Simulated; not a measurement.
## Electronic structure of Zr$_{3}$O in real space

The calculation's input:

```
crystal:
  lattice:
    - [5.5842861704, 0.0, 0.0]
    - [-2.7921430852, 4.8361336855, 0.0]
    - [0.0, 0.0, 5.1557455174]
  atoms:
    - { symbol: Zr, position: [0.3529025719, 0.0, 0.0] }
    - { symbol: Zr, position: [0.3529025719, 0.3529025719, 0.5] }
    - { symbol: Zr, position: [0.0, 0.3529025719, 0.0] }
    - { symbol: Zr, position: [0.6470974281, 0.0, 0.5] }
    - { symbol: Zr, position: [0.6470974281, 0.6470974281, 0.0] }
    - { symbol: Zr, position: [0.0, 0.6470974281, 0.5] }
    - { symbol: O, position: [0.3333333333, 0.6666666667, 0.25] }
    - { symbol: O, position: [0.6666666667, 0.3333333333, 0.75] }
basis:
  ecutwfc: 520.0
kpoints:
  mp_grid: { grid: [9, 9, 8] }
hamiltonian:
  xc: pbesol
  pseudopotentials: { kind: paw, paw: { folder: soft_1 } }
scf:
  occupations: { method: gaussian, width: 0.15 }
output:
  forces: true
  stress: true
  eigenvalues: true
  write_density: true
  write_potential: true
  elf: true
  volumetric_format: npy
```

Command:

```sh
dft run input.yaml --threads 4 --pin off --max-ram 8192MiB --backend cpu --events-out ev --progress --plain --runs-dir out
```

Below, planes, directions and counts refer to the conventional cell (a = 5.58 Å, b = 5.58 Å, c = 5.16 Å, α = 90.00°, β = 90.00°, γ = 120.00°).

Space group P6₃22; changed on purpose from its base cell (shift of Zr1 along [1 0 0], its symmetry partners moved alike: +0.075 A in the relaxed cell; c/a of the conventional cell at fixed volume 0.9233); not relaxed (largest force 0.9 eV/Å); computed pressure about 3 GPa in this cell; PAW files of the earlier set (soft_1).

Theory: DFT PBEsol, scalar-relativistic, plane waves, PAW.

The density is the valence pseudo-density of a PAW calculation; it isn't the true density close to the nuclei.

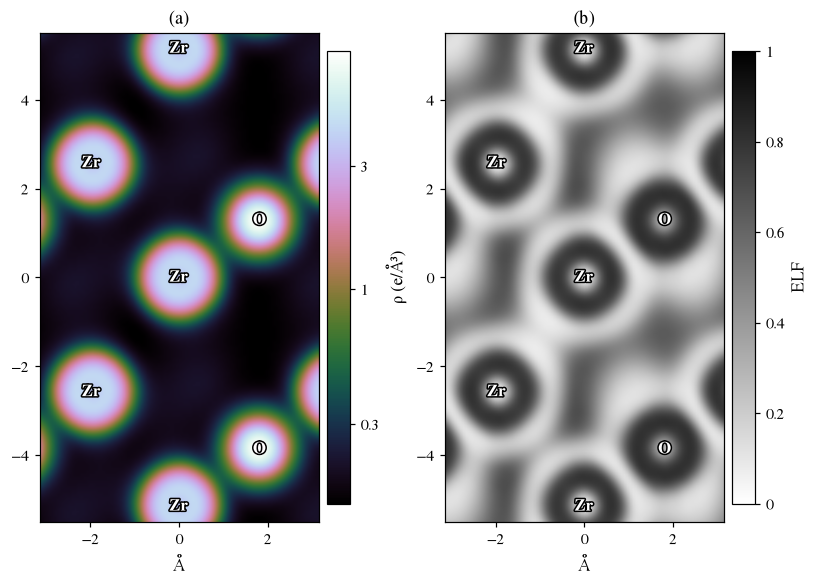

Figure 1. (a) valence electron density; (b) ELF on the (010) plane of the conventional cell.

What do the fields say about this system?

The plane passes through Zr and O nuclei.
Zr–O (2.22 Å): ρ is about 0.48 e/Å³ halfway; the ELF peaks at about 0.80 in the valence shell of O, 0.6 Å from its nucleus, and drops to about 0.10 between the two atoms: no localised pair shows between them.
Between the atoms the lowest density in this plane is 0.15 e/Å³.
The features right at Zr lie inside the PAW spheres, where the map follows smoothed inner orbitals and isn't to be read closely.

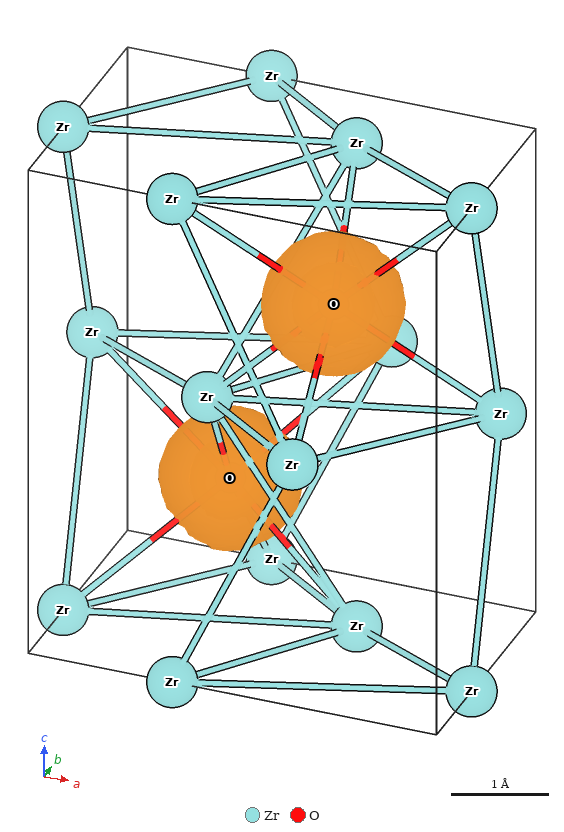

Figure 2. Isosurface of the ELF at 0.75 (orange), seen slightly off an axis. Core shells and regions of very low density are left out. Sticks mark near contacts.

Describe the localisation domains.

The ELF exceeds this value in two regions wrapped around O (the valence shell of each), counted in one cell of 8 atoms. Any copies at cell faces, edges or corners count once.


 Zr–Zr (3.06 Å): the ELF is about 0.15 at the midpoint: no shared electron pair shows on this line.

Does the calculation give a band gap?

It is gapless in this calculation (a metal or semimetal).

The PBEsol single point behind this (8 atoms in its input) took 12 s on 4 threads of Intel Xeon Platinum 8375C (Ice Lake), with a peak memory of 0.82 GiB. The host was shared, and the program was a development build.
